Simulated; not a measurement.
# NaVS2 (P-3m1): Hubbard U and Hund's J by constrained RPA

Wanted: the parameters of a Hubbard-Kanamori model for NaVS2 (P-3m1).

Main program and level: unnamed code; non-magnetic LDA, then constrained RPA, plane waves, PAW.

### 1. The structure

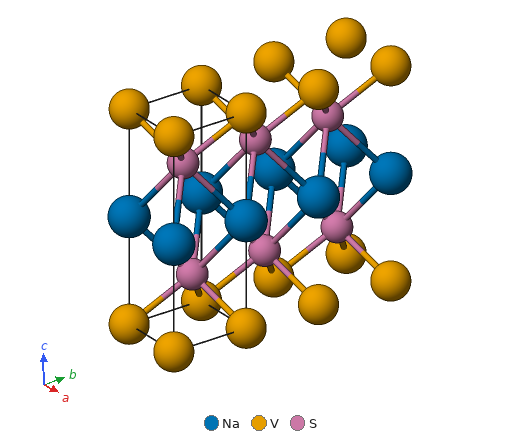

The cell as given, slightly off an axis (sodium blue, vanadium orange, sulfur pink). 1×3×1 cells are drawn. Bonds to atoms that aren't drawn are left out. Some periodic images of atoms are drawn too.

The cell and positions are those that the Materials Project relaxed with its own functionals (PBE, PBE+U or r2SCAN), kept fixed. At the settings of the band run the largest force is still 0.35 eV/Å. The default PAW set here is soft_2. Its files were made with PBE.

### 2. LDA bands and orbital weights

This step: DFT, LDA, plane waves, PAW.

File input.yaml:

```yaml
crystal:
  lattice:
    - [-2.50965903, 1.0e-08, -2.50965906]
    - [2.50965903, -2.50965906, 1.0e-08]
    - [-3.86134577, -3.86134572, 3.86134572]
  atoms:
    - { symbol: Na, position: [0.0, 0.0, 0.5] }
    - { symbol: V, position: [0.0, 0.0, 0.0] }
    - { symbol: S, position: [0.66666667, 0.33333333, 0.797958] }
    - { symbol: S, position: [0.33333333, 0.66666667, 0.202042] }
kpoints:
  mp_grid: { grid: [12, 12, 4] }
  band_path:
    path:
      - [[0.0, 0.0, 0.0], [0.5, 0.0, 0.0], [0.33333333, 0.33333333, 0.0], [0.0, 0.0, 0.0], [0.0, 0.0, 0.5], [0.5, 0.0, 0.5], [0.33333333, 0.33333333, 0.5], [0.0, 0.0, 0.5]]
      - [[0.5, 0.0, 0.5], [0.5, 0.0, 0.0]]
      - [[0.33333333, 0.33333333, 0.5], [0.33333333, 0.33333333, 0.0]]
    npoints: 10
hamiltonian:
  xc: lda
scf:
  occupations: { method: gaussian, width: 0.08 }
  n_extra_bands: 19
  max_iter: 150
output:
  eigenvalues: true
  forces: true
  stress: true
  fatbands: true
  write_density: true
  write_potential: true
  elf: true
  volumetric_format: npy
```

The run is started by

```console
$ dft run input.yaml --threads 4 --pin off --max-ram 9216MiB --backend cpu --events-out ev --progress --plain --runs-dir out
```

Numbers of over 12 decimals in the logs are rounded to 6 here.

What it wrote:

```text
scf.n_extra_bands = 19 over 17 filled bands (N_el = 34.0): the run solves 36 bands
Engine: dft, aarch64-unknown-linux-gnu
Pseudopotentials: kind: paw
Pseudopotential: Na, paw, valence charge 9, recommended cutoff 420 eV (normal), Na.paw
Pseudopotential: V, paw, valence charge 13, recommended cutoff 420 eV (normal), V.paw
Pseudopotential: S, paw, valence charge 6, recommended cutoff 420 eV (normal), S.paw
Functional definition: SPW92
  exchange = slater_x
  correlation = pw_c
Crystal: 4 atoms, lattice volume = 72.961 Å³
Basis set: ecut = 420 eV, 1409 PW (Γ)
Bands: 36, of which v1, the nominal top of the filled ones, is band 17 counted from 1 (16 counted from 0)
Symmetry: 12 space group operations
Space group: P-3m1 (ITA 164), of the structure as read, at distance tolerance 4.2e-5 Å
k-points: 69 of 576
Non-local potential: Na, projectors of the file, l = 0: 3, l = 1: 2, l = 2: 1
Non-local potential: V, projectors of the file, l = 0: 3, l = 1: 2, l = 2: 3, l = 3: 1
Non-local potential: S, projectors of the file, l = 0: 2, l = 1: 2, l = 2: 2
PAW form: soft (Blöchl's): semilocal exchange-correlation on the pseudo side does not see the compensation charge
PAW frozen core: Na, regenerated for the run's functional, and the local potential with it (the file was generated under x = pbe(κ = 0.804, μ = 0.219515), c = pbe(β = 0.066725))
PAW frozen core: V, regenerated for the run's functional, and the local potential with it (the file was generated under x = pbe(κ = 0.804, μ = 0.219515), c = pbe(β = 0.066725))
PAW frozen core: S, regenerated for the run's functional, and the local potential with it (the file was generated under x = pbe(κ = 0.804, μ = 0.219515), c = pbe(β = 0.066725))
PAW one-centre angular grid: Na, 110 points (default); XC on 64 Gauss nodes
PAW one-centre angular grid: V, 590 points (default); XC on 64 Gauss nodes
PAW one-centre angular grid: S, 110 points (default); XC on 64 Gauss nodes
Initial density: superposition of atomic densities (neutral atoms: chi_scale 0, normalization atom), corrected by the library's trained network
Initial wavefunctions: pseudopotential atomic-orbital guess
Functional: x = slater, c = lda
SCF iter   1: F=—  HF=-6070.073573 eV  |F-HF|=—  |Δ(HF+E_count)|=         —  Δρ=7.78e-3  dr2=3.54e-2  ethr=1.77e-3  ⟨swp⟩=5.0  Hψ=10671  notcnv=0  defer=438
preconditioner: auto → LDOS  [metal: Δε(μ)=0.007 eV  Ē_g=13.653 eV  σ=0.080 eV  W_gap=0.05  n_scr=22 (ndim 8)  ℏωp=18.4 eV  f_vac=0.023  D(μ)=2.75/eV (n_scr^D=22)  β→1.0]
SCF iter   2: F=—  HF=-6070.066934 eV  |F-HF|=—  |Δ(HF+E_count)|=   6.64e-3  Δρ=5.45e-3  dr2=9.63e-3  ethr=1.04e-4  ⟨swp⟩=2.0  Hψ=4565  notcnv=0  defer=822
SCF iter   3: F=—  HF=-6070.061902 eV  |F-HF|=—  |Δ(HF+E_count)|=   5.03e-3  Δρ=1.62e-3  dr2=7.36e-4  ethr=2.83e-5  ⟨swp⟩=2.0  Hψ=2987  notcnv=0  defer=822
SCF iter   4: F=—  HF=-6070.061632 eV  |F-HF|=—  |Δ(HF+E_count)|=   2.70e-4  Δρ=3.36e-4  dr2=4.71e-5  ethr=2.16e-6  ⟨swp⟩=2.4  Hψ=2697  notcnv=0  defer=822
SCF iter   5: F=—  HF=-6070.061620 eV  |F-HF|=—  |Δ(HF+E_count)|=   1.23e-5  Δρ=4.14e-5  dr2=1.52e-6  ethr=1.38e-7  ⟨swp⟩=2.1  Hψ=2409  notcnv=0  defer=822
SCF iter   6: F=—  HF=-6070.061620 eV  |F-HF|=—  |Δ(HF+E_count)|=   4.41e-8  Δρ=1.70e-5  dr2=2.06e-7  ethr=4.48e-9  ⟨swp⟩=2.0  Hψ=2098  notcnv=0  defer=822
SCF iter   7: F=-6070.061620 eV  HF=-6070.061620 eV  |F-HF|=1.67e-8  |Δ(HF+E_count)|=   3.36e-9  Δρ=5.99e-6  dr2=2.79e-8  ethr=2.94e-10  ⟨swp⟩=13.1  Hψ=15695  notcnv=0
SCF 1 converged in 7 iterations: F = -6070.061620 eV  dr2 = 2.79e-8
  greatest PAW one-centre occupation: 1.000 electrons in one spin orbital (limit 2), on the V atom at site 1 (counted from 0), in its partial waves of l = 0
NSCF: frozen V_eff on 93 k-points
SCF converged after 7 iterations
Free energy (F): -6070.061620 eV
Harris-Foulkes:  -6070.061620 eV  (|F-HF|=1.67e-8)
Internal energy: -6070.052576 eV  (E = F + TS)
E sigma→0 (E₀):  -6070.057098 eV
Entropy (-TS):   -0.009044 eV (-2.261 meV/atom)
Fermi energy:    7.844543 eV
--- Per-component energies (eV) ---
  E_band       = -437.616406
  E_kinetic    = 668.746918
  E_local      = -2972.920844  (includes V_loc(G=0)·N_el)
  E_nonlocal   = 134.024792
  E_hartree    = 1185.235008
  E_xc         = -359.601341
  E_vxc        = -389.488325  (∫ρ·V_xc dr)
  E_paw        = -2443.040344  (= ΣΔE_a)
  E_vpaw       = -248.457269  (= ΣTr[D̂ρ^β])
  E_aug_tail   = 0.000248  (compensation charges beyond the density's cutoff)
  E_ewald      = -2283.290448
  E_core_change = 0.793435  (= ΣΔE_core)
  E_smearing   = -0.009044  (= −TS)
  E_closure    = 0.000000  (closes the sum)
  Σ components = -6070.061620   (vs F -6070.061620, Δ=0.00e0)
--- Forces (eV/Å), atoms counted from 1 ---
  atom   1  Na     0.00000000     0.00000000     0.00000000
  atom   2  V      0.00000000     0.00000000     0.00000000
  atom   3  S     -0.19974409    -0.19974409     0.19974409
  atom   4  S      0.19974409     0.19974409    -0.19974409
  max |Σ_I F_I| component: 0.00e0 eV/Å
--- Stress (GPa, compression-positive) ---
       -9.414234       1.758881      -1.758881
        1.758881      -9.414235      -1.758881
       -1.758881      -1.758881      -9.414235
  P = ⅓ Tr σ = -9.4142 GPa (-94.142 kbar)
--- Band table (eV; the first three rows and the last of 69) ---
  k-point 0: bands = [... 13 lower, 5.9332, 6.7818, 6.7818, 7.4625, 7.4625, 7.7485, 10.1120, 10.1120, ... 15 higher]
  k-point 1: bands = [... 13 lower, 5.1994, 6.7540, 6.7540, 7.4625, 7.4625, 8.0406, 10.1586, 10.1586, ... 15 higher]
  k-point 2: bands = [... 13 lower, 4.4665, 6.7265, 6.7265, 7.4627, 7.4627, 8.1982, 10.2054, 10.2054, ... 15 higher]
  k-point 68: bands = [... 13 lower, 4.1632, 4.6216, 4.6216, 7.9013, 8.2103, 8.2103, 9.7307, 9.7307, ... 15 higher]
```

Elapsed: 5 s, on 4 threads of Arm Neoverse V1, shared host; peak memory 0.46 GiB; 19 s of CPU time.

This step gave:

- pressure: -9.414 GPa

Electronic bands along the path, in eV, zero at the Fermi level:

```tsv
point	band 14	band 15	band 16	band 17	band 18	band 19	band 20	band 21
Γ	-1.91	-1.06	-1.06	-0.38	-0.38	-0.10	2.27	2.27
M	-3.36	-3.33	-2.55	-0.61	0.26	0.58	2.11	2.33
K	-3.44	-3.42	-3.42	0.03	0.46	0.46	1.55	1.55
Γ	-1.91	-1.06	-1.06	-0.38	-0.38	-0.10	2.27	2.27
A	-3.38	-1.12	-1.12	-0.38	-0.38	0.35	2.36	2.36
L	-3.38	-2.83	-2.51	-0.73	0.26	0.57	2.23	2.46
H	-3.68	-3.22	-3.22	0.06	0.37	0.37	1.89	1.89
A	-3.38	-1.12	-1.12	-0.38	-0.38	0.35	2.36	2.36
jump to L	-3.38	-2.83	-2.51	-0.73	0.26	0.57	2.23	2.46
M	-3.36	-3.33	-2.55	-0.61	0.26	0.58	2.11	2.33
jump to H	-3.68	-3.22	-3.22	0.06	0.37	0.37	1.89	1.89
K	-3.44	-3.42	-3.42	0.03	0.46	0.46	1.55	1.55
```

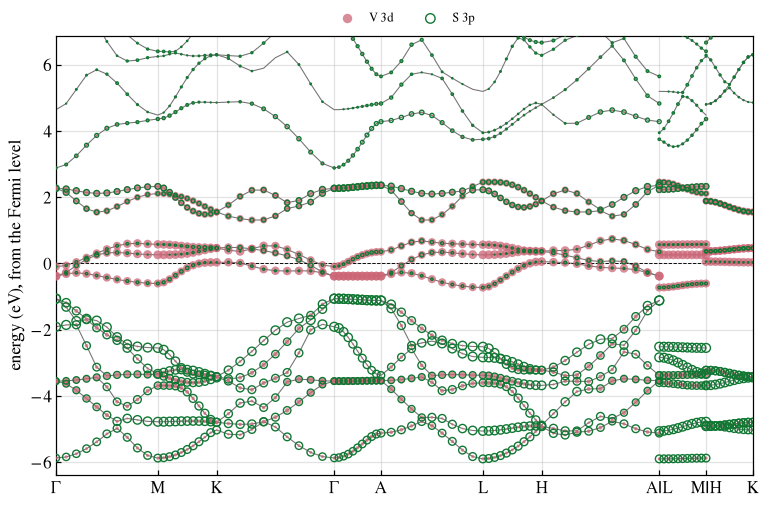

Electronic bands along the path; dots are coloured as in the legend, and their area grows with the weight.

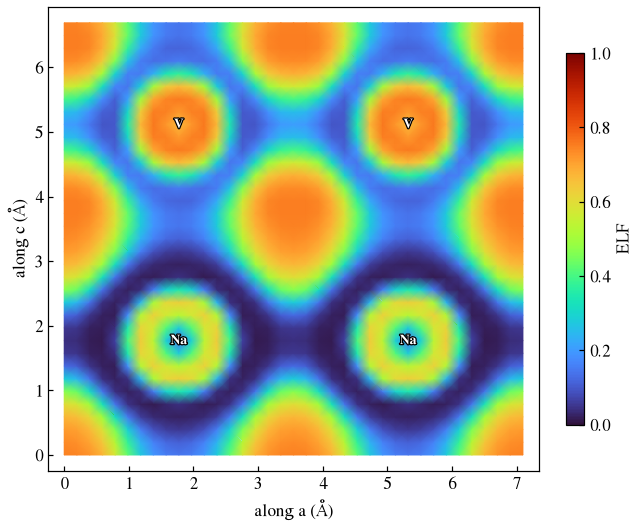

ELF in the ac plane at fractional y = 0.000, with atoms of Na and V within 0.2 Å of it. It is the smooth field of the valence electrons, not physical close to the nuclei. The map starts off the cell's origin, so that atoms lie inside it.

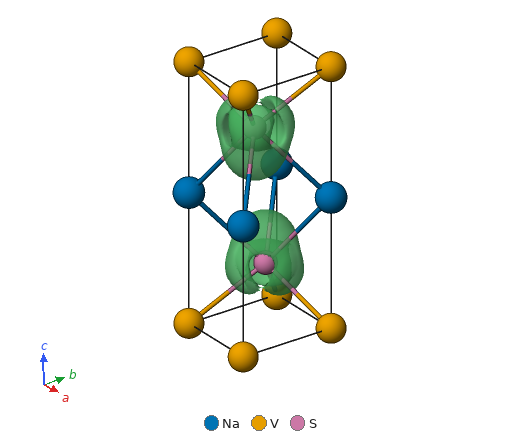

Surface of ELF = 0.83. Bonds to atoms that aren't drawn are left out.

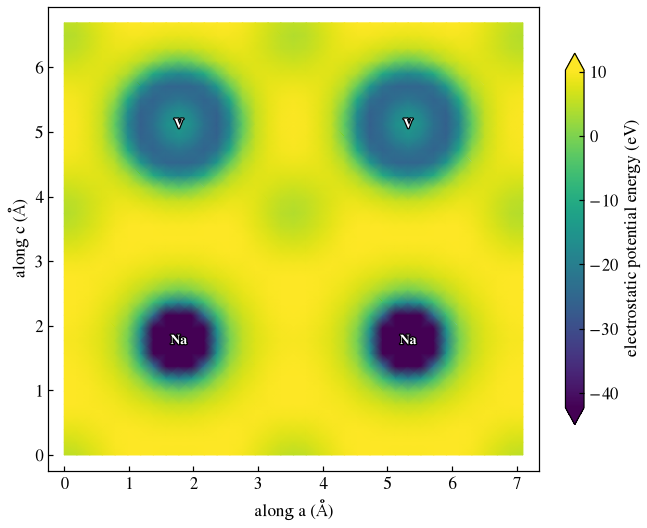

Electrostatic potential energy in the ac plane at fractional y = 0.000, with atoms of Na and V within 0.2 Å of it. With pseudopotentials it is smooth inside the atoms' cores, unlike the true potential. The map starts off the cell's origin, so that atoms lie inside it.

### 3. Constrained RPA: V t2g, bands v1 to c2, 6×6×4 mesh, medium accuracy

Constrained RPA screens the interaction with every transition except those inside the target bands, which a later many-body model would treat itself.

This step: constrained RPA on LDA, plane waves, PAW.

input.yaml, the sections that differ from step 2:

```yaml
kpoints:
  mp_grid: { grid: [12, 12, 4] }
output:
  crpa:
    kmesh: [6, 6, 4]
    target_bands: [v1, c2]
    projections: [{ species: V, l: d, shell: 3, orbitals: [dxz, dyz, dxy] }]
  local_orbitals:
    kmesh: [6, 6, 4]
    orbitals: [{ species: V, l: d, shell: 3, orbitals: [dxz, dyz, dxy] }]
    window: { bands: [v1, c2] }
    seedname: lo
# crystal, hamiltonian, scf: as in step 2
```

What it wrote:

```text
[...]
Crystal: 4 atoms, lattice volume = 72.961 Å³
Basis set: ecut = 420 eV, 1409 PW (Γ)
Bands: 36, of which v1, the nominal top of the filled ones, is band 17 counted from 1 (16 counted from 0)
Symmetry: 12 space group operations
[...]
k-points: 69 of 576
[...]
SCF iter   1: F=—  HF=-6070.073573 eV  |F-HF|=—  |Δ(HF+E_count)|=         —  Δρ=7.78e-3  dr2=3.54e-2  ethr=1.77e-3  ⟨swp⟩=5.0  Hψ=10671  notcnv=0  defer=438
[...]
SCF iter   7: F=-6070.061620 eV  HF=-6070.061620 eV  |F-HF|=1.72e-8  |Δ(HF+E_count)|=   3.79e-9  Δρ=6.06e-6  dr2=2.87e-8  ethr=2.94e-10  ⟨swp⟩=8.2  Hψ=10746  notcnv=0
SCF 1 converged in 7 iterations: F = -6070.061620 eV  dr2 = 2.87e-8
[...]
NSCF: frozen V_eff on 27 k-points
[...]
cRPA screening: q 1/144
cRPA screening: q 2/144
cRPA screening: q 4/144 (q-point 3)
cRPA screening: q 5/144
cRPA screening: q 11/144 (q-point 6)
cRPA screening: q 17/144 (q-point 7)
cRPA screening: q 23/144 (q-point 8)
cRPA screening: q 29/144 (q-point 9)
cRPA screening: q 35/144 (q-point 10)
cRPA screening: q 41/144 (q-point 11)
cRPA screening: q 47/144 (q-point 12)
cRPA screening: q 53/144 (q-point 13)
cRPA screening: q 56/144 (q-point 14)
cRPA screening: q 62/144 (q-point 15)
cRPA screening: q 65/144 (q-point 29)
cRPA screening: q 71/144 (q-point 30)
cRPA screening: q 83/144 (q-point 31)
cRPA screening: q 89/144 (q-point 33)
cRPA screening: q 101/144 (q-point 34)
cRPA screening: q 113/144 (q-point 35)
cRPA screening: q 125/144 (q-point 36)
cRPA screening: q 137/144 (q-point 57)
cRPA screening: q 139/144 (q-point 58)
cRPA screening: q 143/144 (q-point 59)
SCF converged after 7 iterations
Free energy (F): -6070.061620 eV
[...]
Internal energy: -6070.052576 eV  (E = F + TS)
E sigma→0 (E₀):  -6070.057098 eV
Entropy (-TS):   -0.009044 eV (-2.261 meV/atom)
Fermi energy:    7.844543 eV
[...]
--- Band table (eV; the first three rows and the last of 69) ---
  k-point 0: bands = [... 13 lower, 5.9332, 6.7818, 6.7818, 7.4625, 7.4625, 7.7485, 10.1120, 10.1120, ... 15 higher]
  k-point 1: bands = [... 13 lower, 5.1994, 6.7540, 6.7540, 7.4625, 7.4625, 8.0406, 10.1586, 10.1586, ... 15 higher]
  k-point 2: bands = [... 13 lower, 4.4665, 6.7265, 6.7265, 7.4627, 7.4627, 8.1982, 10.2054, 10.2054, ... 15 higher]
  k-point 68: bands = [... 13 lower, 4.1632, 4.6216, 4.6216, 7.9013, 8.2103, 8.2103, 9.7307, 9.7307, ... 15 higher]
--- cRPA (band scheme, projected local orbitals): target bands 17..19 (1-based), 3 Wannier function(s), 6×6×4 mesh, 38 bands' worth read of 43 solved, ecut_chi 136.0 eV, v(q+G=0) probe_charge, pair densities all_electron ---
  bands read: the sum over 38 bands ends inside a degenerate multiplet in 7 slots, whose members it reads at an even weight; the widest, k=0: bands 38 to 39 (counted from 1) at 1/2 each
  χ-basis size per q: N_G = 246..276
  window electrons = 2.0000, filled by tetrahedron_uncorrected; constrained ε̄⁻¹(q = 0, 0) head = 0.138649; min gauge Gram eig = 0.6826
  Kanamori averages over each shell's own Wannier functions (sites counted from 0, functions from 1):
    Site 1, 3D, 3 of 5 d orbitals (Wannier functions 1, 2, 3; wannier90's mr 2, 3, 5):
      screened: U = 2.2328 eV, U' = 1.5098 eV, J = 0.3478 eV
      screened, to within: U = 5.5e-3 eV, U' = 5.5e-3 eV, J = 7.2e-4 eV
      bare: V = 14.2280 eV, V' = 13.2133 eV, J = 0.4867 eV
  Hermiticity witness max|P − P†| over intra, direct and exchange elements: 8.88e-15 eV (screened), 2.26e-24 eV (bare)
  Reality witness max|Im| over intra, direct and exchange elements: 1.57e-19 eV (screened), 1.28e-18 eV (bare)
```

Run time: 3.9 min. Hardware: 4 threads; peak memory 0.65 GiB.

This step gave:

```yaml
u: 2.233 eV
u_prime_inter_orbital: 1.510 eV
j: 0.3478 eV
bare_v: 14.23 eV
bare_j: 0.4867 eV
stated_bound_on_u: 0.005401 eV
u_over_bare_v: 0.1569
electrons_in_the_window: 2.000
head_of_the_constrained_inverse_dielectric_matrix: 0.1386
least_eigenvalue_of_the_projection_s_overlap: 0.6826
target_functions: 3
bands_in_the_sums: 38
r_m_s_miss_of_the_model_bands: 0.02194 eV
width_of_the_target_bands: 1.468 eV
weight_of_the_projected_orbitals_in_the_window: 0.8747
```

On the V t2g shell, screening brings the on-site interaction from 14.2 eV down to U = 2.23 eV.

Kanamori averages over each shell's functions. Crpa shells, by row:

```tsv
site	element	shell	orbitals	U (eV)	U' (eV)	J (eV)	bare V (eV)	bare V' (eV)	bare J (eV)	bound on U (eV)
2	V	3D	3	2.233	1.51	0.3478	14.23	13.21	0.4867	0.005401
```

Density-density elements U_iijj, eV. U matrix, by row:

```tsv
orbital	V2 dxz	V2 dyz	V2 dxy
V2 dxz	2.233	1.51	1.51
V2 dyz	1.51	2.233	1.51
V2 dxy	1.51	1.51	2.233
```

Exchange elements U_ijji, eV. J matrix, by row:

```tsv
orbital	V2 dxz	V2 dyz	V2 dxy
V2 dxz	-	0.348	0.348
V2 dyz	0.348	-	0.348
V2 dxy	0.348	0.348	-
```

Projected local orbitals of the target window. Electronic bands along the path, in eV, zero at the Fermi level; # counts the bands kept:

```tsv
point	#1	#2	#3
Γ	-0.38	-0.38	-0.10
M	-0.61	0.26	0.58
K	0.03	0.46	0.46
Γ	-0.38	-0.38	-0.10
A	-0.38	-0.38	0.35
L	-0.73	0.26	0.57
H	0.06	0.37	0.37
A	-0.38	-0.38	0.35
jump to L	-0.73	0.26	0.57
M	-0.61	0.26	0.58
jump to H	0.06	0.37	0.37
K	0.03	0.46	0.46
```

The same for Kohn-Sham, solved directly:

```tsv
point	#1	#2	#3
Γ	-0.38	-0.38	-0.10
M	-0.61	0.26	0.58
K	0.03	0.46	0.46
Γ	-0.38	-0.38	-0.10
A	-0.38	-0.38	0.35
L	-0.73	0.26	0.57
H	0.06	0.37	0.37
A	-0.38	-0.38	0.35
L	-0.73	0.26	0.57
M	-0.61	0.26	0.58
H	0.06	0.37	0.37
K	0.03	0.46	0.46
```

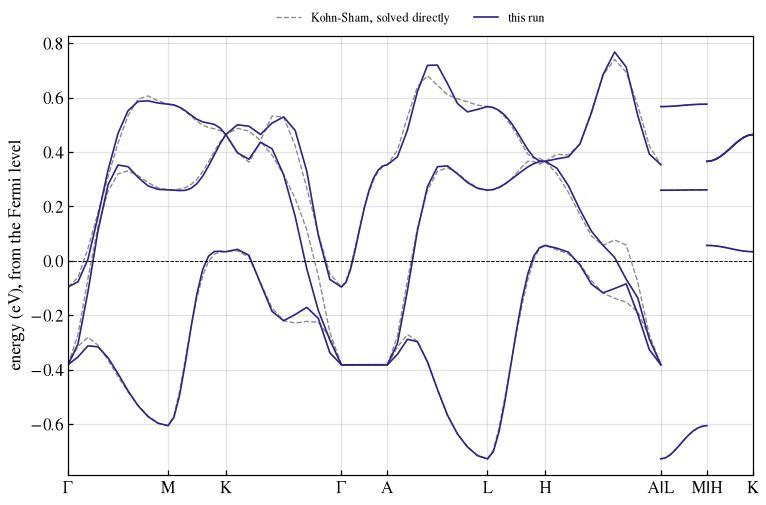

Electronic bands along the path; dashed: Kohn-Sham, solved directly.

Onsite levels, by row:

```tsv
orbital	level less Fermi level (eV)
V2 dxz	0.1548
V2 dyz	0.1548
V2 dxy	0.1548
```

Largest distinct elements between sites. Hoppings, by row:

```tsv
from	to	cell	distance (Å)	t (eV)
V2 dyz	V2 dyz	1 1 0	3.549	-0.1923
V2 dyz	V2 dyz	-2 -2 0	7.098	-0.084
V2 dyz	V2 dxz	0 -1 0	3.549	0.0712
V2 dxz	V2 dxz	0 1 0	3.549	0.0653
V2 dxz	V2 dxy	-1 1 0	6.147	0.0256
V2 dxz	V2 dxz	-1 -1 1	7.571	-0.0233
V2 dxz	V2 dxy	0 0 1	6.688	0.0187
V2 dyz	V2 dyz	3 3 0	10.65	-0.0159
V2 dyz	V2 dxz	-1 0 1	7.571	-0.0128
V2 dyz	V2 dxz	0 -2 0	7.098	-0.0091
V2 dyz	V2 dxz	2 -1 0	9.39	0.0091
V2 dyz	V2 dxz	2 1 -1	9.084	-0.0072
```

(Continued in part 2 of 2.)

[Paths, hosts, dates, memory and timing lines, banners, echoed tables and standing remarks are left out of the program output.]

[Logs are printed without paths, hosts, clocks, repeated set-up lines and the standing remarks that a program may print on its own settings, such as how far it seeks lower states.]

[Runs of the session that timed out or met a known fault of the program may be left out.]

[Hosts, paths, dates, database ids (printed as entryN), source tags and the programs' standing remarks are cut or masked in the printed files.]
